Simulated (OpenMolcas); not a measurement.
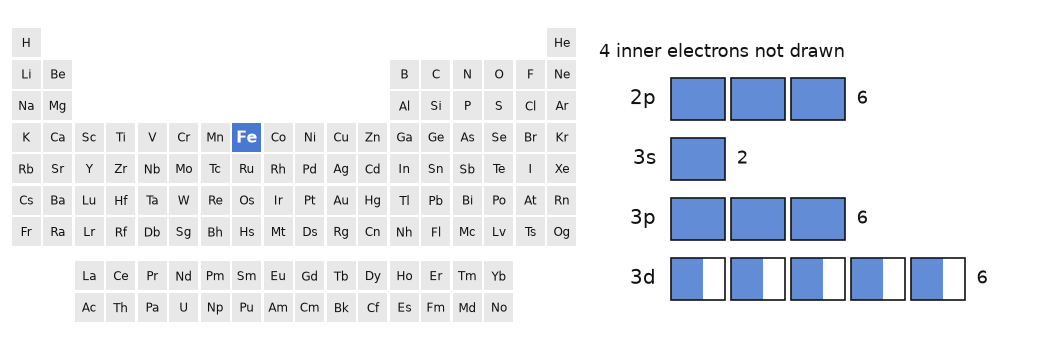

*Left, the place of iron in the periodic table; right, the outer shells of the leading configuration of the lowest level: a box for each of the 2l + 1 orbitals, shaded by the share of the shell that is filled, with the electron count at the right.*

Multiconfigurational calculation for Fe²⁺ (part 1 of 2)

- system: Fe²⁺, among 6 point charges of −1.1 e at 1.84 Å, octahedron (Oh), whose field is part of the energies.
- method: state-averaged CASSCF, active space 6 electrons in the shell 3d, basis ANO-RCC-VDZP, DKH2 scalar Hamiltonian, spin-orbit coupling by RASSI with atomic mean-field integrals (OpenMolcas)

Input file:
```
&GATEWAY
Coord
1

Fe 0.0 0.0 0.0
Basis=ANO-RCC-VDZP
Group=XYZ
NoMove
AngMom=0.0 0.0 0.0
AMFI
XField
3 Angstrom 0
1.840000 0.000000 0.000000 -1.100000
0.000000 1.840000 0.000000 -1.100000
0.000000 0.000000 1.840000 -1.100000
&SEWARD
&RASSCF
FileOrb=start.orb
Symmetry=1
Spin=5
nActEl=6 0 0
Inactive=3 6
Ras2=5 0
CIRoot=5 5 1
SDav=5
CIMx=300
Iter=120 100
PrWF=0.3
OrbListing=Nothing
MaxOrb=0
>>> COPY $Project.JobIph JOB001
&RASSCF
FileOrb=start.orb
Symmetry=1
Spin=3
nActEl=6 0 0
Inactive=3 6
Ras2=5 0
CIRoot=45 45 1
SDav=45
CIMx=300
Iter=120 100
PrWF=0.3
OrbListing=Nothing
MaxOrb=0
>>> COPY $Project.JobIph JOB002
&RASSCF
FileOrb=start.orb
Symmetry=1
Spin=1
nActEl=6 0 0
Inactive=3 6
Ras2=5 0
CIRoot=50 50 1
SDav=50
CIMx=300
Iter=120 100
PrWF=0.3
OrbListing=Nothing
MaxOrb=0
>>> COPY $Project.JobIph JOB003
&RASSI
NrOfJobIphs=3 5 45 50
1 2 3 4 5
1 2 3 4 5 6 7 8 9 10 11 12 13 14 15 16 17 18 19 20 21 22 23 24 25 26 27
28 29 30 31 32 33 34 35 36 37 38 39 40 41 42 43 44 45
1 2 3 4 5 6 7 8 9 10 11 12 13 14 15 16 17 18 19 20 21 22 23 24 25 26 27
28 29 30 31 32 33 34 35 36 37 38 39 40 41 42 43 44 45 46 47 48 49 50
IphNames
JOB001
JOB002
JOB003
EJob
SpinOrbit
DIPRint=1.0
SOCoupling=1000.0
Subsets=2
Property=9
'ANGMOM' 1 'ANGMOM' 2 'ANGMOM' 3 'MLTPL  1' 1 'MLTPL  1' 2 'MLTPL  1' 3
'AMFI' 1 'AMFI' 2 'AMFI' 3
SOProperty=3
'ANGMOM' 1 'ANGMOM' 2 'ANGMOM' 3
```

The file start.orb holds starting orbitals from an earlier step. A driver script formed the levels outside the program, from RASSI's spin-orbit matrix and the active-space energies, averaged over the components of each term or state.

Launched with:
```bash
OMP_NUM_THREADS=1 MOLCAS_MEM=1689 MOLCAS_PROJECT=a pymolcas a.inp > a.log  # once for each step of the input, in one work folder
```

Output (extracts):
```
--- SEWARD ---
Basis set label: FE.ANO-RCC...5S4P2D1F.

      Electronic valence basis set:
      ------------------
      Associated Effective Charge  26.000000 au
      Associated Actual Charge     26.000000 au
      Nuclear Model: Point charge

      Shell  nPrim  nBasis  Cartesian Spherical Contaminant
         s      21       5        X
         p      15       4        X
         d      10       2                 X
         f       6       1                 X
                  Relativistic Douglas-Kroll-Hess integrals:
                    - DKH order of Hamiltonian: 2
                    - DKH order of Properties : 0
                  Atomic mean-field integrals
--- RASSCF ---
Wave function specifications:
      -----------------------------

      Number of closed shell electrons          18
      Number of electrons in active shells       6
      Max number of holes in RAS1 space          0
      Max nr of electrons in RAS3 space          0
      Number of inactive orbitals                9
      Number of active orbitals                  5
      Number of secondary orbitals              20
      Spin quantum number                      2.0
      State symmetry                             1
Orbital specifications:
      -----------------------

      Symmetry species                           1   2
                                                ag  au
      Frozen orbitals                            0   0
      Inactive orbitals                          3   6
      Active orbitals                            5   0
      RAS1 orbitals                              0   0
      RAS2 orbitals                              5   0
      RAS3 orbitals                              0   0
      Secondary orbitals                         7  13
      Deleted orbitals                           0   0
      Number of basis functions                 15  19
      Number of CSFs                             5
      Number of root(s) required                 5
      Iter CI   SX   CI       RASSCF       Energy    max ROT     max BLB   max BLB  Level Ln srch  Step   QN
          iter iter root      energy       change     param      element    value   shift minimum  type update
 Nr of preliminary CI iterations:   1
      Total energies have been shifted. Add                -1000.00 au
        1   1    5    0  -274.28205330    0.00E+00   8.37E-02    6  13 1  1.75E-01*  0.30   0.00    SX    NO
        2   1    5    0  -274.31062039   -2.86E-02*  3.47E-02    6  12 2  1.40E-01*  0.47   0.00    SX    NO
        3   1    5    0  -274.31908676   -8.47E-03* -1.97E-02    6  12 2 -5.71E-02*  0.38   0.00    SX    NO
        4   1    5    0  -274.32101331   -1.93E-03*  1.03E-02    6  12 2  3.51E-02*  0.43   0.00    SX    NO
        5   1    5    0  -274.32164051   -6.27E-04*  3.47E-03    6  12 2 -1.85E-02*  0.40   0.65    QN   YES
        6   1    4    0  -274.32189413   -2.54E-04*  2.98E-04    8  15 1  6.36E-04*  0.41   1.01    QN   YES
        7   1    3    0  -274.32189480   -6.71E-07*  1.80E-04    8  15 1  2.07E-04*  0.41   1.60    LS   YES
        8   1    4    0  -274.32189491   -1.11E-07*  3.31E-05    6  12 2  1.05E-04*  0.41   1.00    QN   YES
        9   1    3    0  -274.32189493   -1.18E-08*  2.52E-06    4  11 1 -5.22E-06   0.41   1.05    QN   YES
       10   1    2    0  -274.32189493   -6.39E-11   2.88E-07    5  11 2 -1.58E-06   0.41   1.15    QN   YES
      Convergence after 10 iterations
       11   1    2    0  -274.32189493   -4.09E-12   2.88E-07    6  12 2 -2.61E-07   0.41   1.15    QN   YES
      Natural orbitals and occupation numbers for root  1
      sym 1:   1.000000   1.000000   1.000000   2.000000   1.000000
      Natural orbitals and occupation numbers for root  2
      sym 1:   1.000000   2.000000   1.000000   1.000000   1.000000
      Natural orbitals and occupation numbers for root  3
      sym 1:   2.000000   1.000000   1.000000   1.000000   1.000000
::    RASSCF root number  1 Total energy:  -1274.33133841
::    RASSCF root number  2 Total energy:  -1274.33133841
::    RASSCF root number  3 Total energy:  -1274.33133841
::    RASSCF root number  4 Total energy:  -1274.30772970
::    RASSCF root number  5 Total energy:  -1274.30772970
--- RASSCF ---
Wave function specifications:
      -----------------------------

      Number of closed shell electrons          18
      Number of electrons in active shells       6
      Max number of holes in RAS1 space          0
      Max nr of electrons in RAS3 space          0
      Number of inactive orbitals                9
      Number of active orbitals                  5
      Number of secondary orbitals              20
      Spin quantum number                      1.0
      State symmetry                             1
Orbital specifications:
      -----------------------

      Symmetry species                           1   2
                                                ag  au
      Frozen orbitals                            0   0
      Inactive orbitals                          3   6
      Active orbitals                            5   0
      RAS1 orbitals                              0   0
      RAS2 orbitals                              5   0
      RAS3 orbitals                              0   0
      Secondary orbitals                         7  13
      Deleted orbitals                           0   0
      Number of basis functions                 15  19
      Number of CSFs                            45
      Number of root(s) required                45
      Iter CI   SX   CI       RASSCF       Energy    max ROT     max BLB   max BLB  Level Ln srch  Step   QN
          iter iter root      energy       change     param      element    value   shift minimum  type update
 Nr of preliminary CI iterations:   1
      Total energies have been shifted. Add                -1000.00 au
        1   1    4    0  -274.16745806    0.00E+00  -9.88E-03    8  15 1 -2.04E-02*  0.41   0.00    SX    NO
        2   1    5    0  -274.16813452   -6.76E-04*  3.15E-03    6  10 2 -1.94E-02*  0.39   0.00    SX    NO
        3   1    5    0  -274.16825058   -1.16E-04*  2.43E-03    6  10 2  6.05E-03*  0.40   0.00    SX    NO
        4   1    5    0  -274.16828182   -3.12E-05* -1.21E-03    6  10 2 -4.72E-03*  0.39   0.00    SX    NO
        5   1    5    0  -274.16829132   -9.50E-06*  4.69E-04    6  10 2  2.36E-03*  0.39   0.64    QN   YES
        6   1    3    0  -274.16829586   -4.54E-06* -1.15E-05    6  10 2 -4.59E-05   0.39   1.01    QN   YES
        7   1    3    0  -274.16829586   -3.37E-09   3.30E-06    6  10 2 -1.54E-05   0.39   1.34    QN   YES
      Convergence after  7 iterations
        8   1    3    0  -274.16829586   -2.52E-10   3.30E-06    6   7 2  1.61E-07   0.39   1.34    QN   YES
      Natural orbitals and occupation numbers for root  1
      sym 1:   0.368162   1.678887   1.857213   1.261412   0.834325
      Natural orbitals and occupation numbers for root  2
      sym 1:   0.832626   1.857239   1.677502   1.262812   0.369820
      Natural orbitals and occupation numbers for root  3
      sym 1:   1.094381   1.845814   0.168947   1.851149   1.039710
::    RASSCF root number  1 Total energy:  -1274.24021628
::    RASSCF root number  2 Total energy:  -1274.24021628
::    RASSCF root number  3 Total energy:  -1274.24021628
::    RASSCF root number  4 Total energy:  -1274.23211786
::    RASSCF root number  5 Total energy:  -1274.23211786
::    RASSCF root number  6 Total energy:  -1274.23211786
::    RASSCF root number  7 Total energy:  -1274.22518918
::    RASSCF root number  8 Total energy:  -1274.22518918
::    RASSCF root number  9 Total energy:  -1274.22518918
::    RASSCF root number 10 Total energy:  -1274.21740227
::    RASSCF root number 11 Total energy:  -1274.21740227
::    RASSCF root number 12 Total energy:  -1274.21206709
::    RASSCF root number 13 Total energy:  -1274.21206709
::    RASSCF root number 14 Total energy:  -1274.21206709
::    RASSCF root number 15 Total energy:  -1274.21032607
::    RASSCF root number 16 Total energy:  -1274.21032607
::    RASSCF root number 17 Total energy:  -1274.21032607
::    RASSCF root number 18 Total energy:  -1274.20077117
::    RASSCF root number 19 Total energy:  -1274.19931842
::    RASSCF root number 20 Total energy:  -1274.19931842
::    RASSCF root number 21 Total energy:  -1274.19931842
::    RASSCF root number 22 Total energy:  -1274.19925455
::    RASSCF root number 23 Total energy:  -1274.19925455
::    RASSCF root number 24 Total energy:  -1274.19925455
::    RASSCF root number 25 Total energy:  -1274.19227740
::    RASSCF root number 26 Total energy:  -1274.19227740
::    RASSCF root number 27 Total energy:  -1274.18387685
::    RASSCF root number 28 Total energy:  -1274.17862610
::    RASSCF root number 29 Total energy:  -1274.17862610
::    RASSCF root number 30 Total energy:  -1274.17862610
--- RASSCF ---
Wave function specifications:
      -----------------------------

      Number of closed shell electrons          18
      Number of electrons in active shells       6
      Max number of holes in RAS1 space          0
      Max nr of electrons in RAS3 space          0
      Number of inactive orbitals                9
      Number of active orbitals                  5
      Number of secondary orbitals              20
      Spin quantum number                      0.0
      State symmetry                             1
Orbital specifications:
      -----------------------

      Symmetry species                           1   2
                                                ag  au
      Frozen orbitals                            0   0
      Inactive orbitals                          3   6
      Active orbitals                            5   0
      RAS1 orbitals                              0   0
      RAS2 orbitals                              5   0
      RAS3 orbitals                              0   0
      Secondary orbitals                         7  13
      Deleted orbitals                           0   0
      Number of basis functions                 15  19
      Number of CSFs                            50
      Number of root(s) required                50
      Iter CI   SX   CI       RASSCF       Energy    max ROT     max BLB   max BLB  Level Ln srch  Step   QN
          iter iter root      energy       change     param      element    value   shift minimum  type update
 Nr of preliminary CI iterations:   1
      Total energies have been shifted. Add                -1000.00 au
        1   1    3    0  -274.09191308    0.00E+00   4.33E-03    5  12 1 -8.29E-03*  0.39   0.00    SX    NO
        2   1    5    0  -274.09207771   -1.65E-04* -1.48E-03    4  11 2 -9.59E-03*  0.38   0.00    SX    NO
        3   1    5    0  -274.09210732   -2.96E-05* -1.13E-03    4  11 2  3.19E-03*  0.38   0.00    SX    NO
        4   1    5    0  -274.09211572   -8.39E-06* -5.88E-04    4  11 2 -2.46E-03*  0.38   0.00    SX    NO
        5   1    4    0  -274.09211842   -2.70E-06* -2.27E-04    4  11 2  1.28E-03*  0.38   0.63    QN   YES
        6   1    3    0  -274.09211980   -1.38E-06* -4.04E-06    4  11 2 -2.22E-05   0.38   1.00    QN   YES
        7   1    3    0  -274.09211980   -7.10E-10  -1.28E-06    4  11 2 -6.88E-06   0.38   1.35    QN   YES
      Convergence after  7 iterations
        8   1    3    0  -274.09211980   -5.32E-11  -1.28E-06    4   8 2  5.04E-08   0.38   1.35    QN   YES
      Natural orbitals and occupation numbers for root  1
      sym 1:   0.131009   1.912661   1.912661   1.912661   0.131009
      Natural orbitals and occupation numbers for root  2
      sym 1:   0.421824   1.937832   1.330431   1.616842   0.693072
      Natural orbitals and occupation numbers for root  3
      sym 1:   0.895127   1.830232   1.940907   1.113810   0.219924
::    RASSCF root number  1 Total energy:  -1274.20598339
::    RASSCF root number  2 Total energy:  -1274.19360289
::    RASSCF root number  3 Total energy:  -1274.19360289
::    RASSCF root number  4 Total energy:  -1274.19360289
::    RASSCF root number  5 Total energy:  -1274.18134374
::    RASSCF root number  6 Total energy:  -1274.18134374
::    RASSCF root number  7 Total energy:  -1274.18134374
::    RASSCF root number  8 Total energy:  -1274.17290784
::    RASSCF root number  9 Total energy:  -1274.17290784
::    RASSCF root number 10 Total energy:  -1274.16948445
::    RASSCF root number 11 Total energy:  -1274.16510091
::    RASSCF root number 12 Total energy:  -1274.16480372
::    RASSCF root number 13 Total energy:  -1274.16480372
::    RASSCF root number 14 Total energy:  -1274.16480372
::    RASSCF root number 15 Total energy:  -1274.16354161
::    RASSCF root number 16 Total energy:  -1274.16354161
::    RASSCF root number 17 Total energy:  -1274.16354161
::    RASSCF root number 18 Total energy:  -1274.15397493
::    RASSCF root number 19 Total energy:  -1274.15397493
::    RASSCF root number 20 Total energy:  -1274.14774037
::    RASSCF root number 21 Total energy:  -1274.14774037
::    RASSCF root number 22 Total energy:  -1274.14774037
::    RASSCF root number 23 Total energy:  -1274.13205300
::    RASSCF root number 24 Total energy:  -1274.13205300
::    RASSCF root number 25 Total energy:  -1274.13205300
::    RASSCF root number 26 Total energy:  -1274.13035549
::    RASSCF root number 27 Total energy:  -1274.11255185
::    RASSCF root number 28 Total energy:  -1274.11255185
::    RASSCF root number 29 Total energy:  -1274.09640381
::    RASSCF root number 30 Total energy:  -1274.09132651
```

(Continued in part 2.) Outcome of the run: converged.

Time and hardware: the OpenMolcas run behind this needed 24 s of wall time on one thread (processor not recorded).
